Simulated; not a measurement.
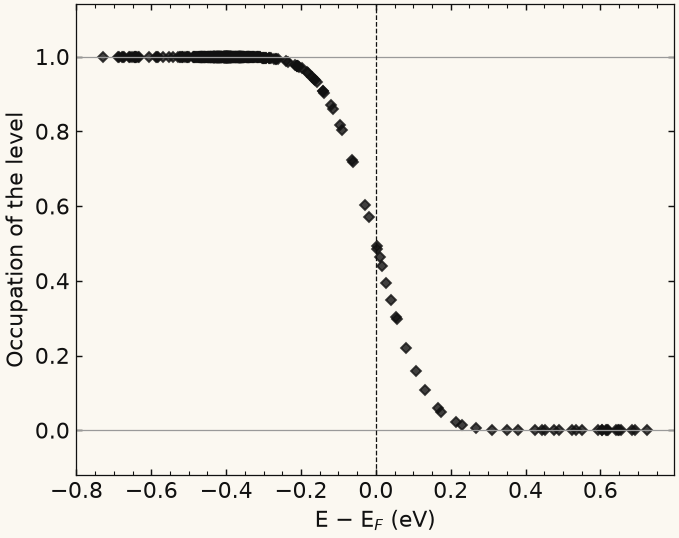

Occupations of the one-electron levels of the k mesh against their energy, from a run on YbSb2, space group Cmcm (No. 63), 6 atoms in the cell, with the program.

Question: Name the smearing function and its width.

Answer: Gaussian smearing with a width of 0.15 eV. The occupations stay between 0 and 1 and die off fast, as an error function; the slope at the Fermi level is 1/(√π × width).

The run behind this (6 atoms in its input) took 53 s of wall time on one thread of Arm Neoverse V1. The host was shared with other jobs. The program was a development build.
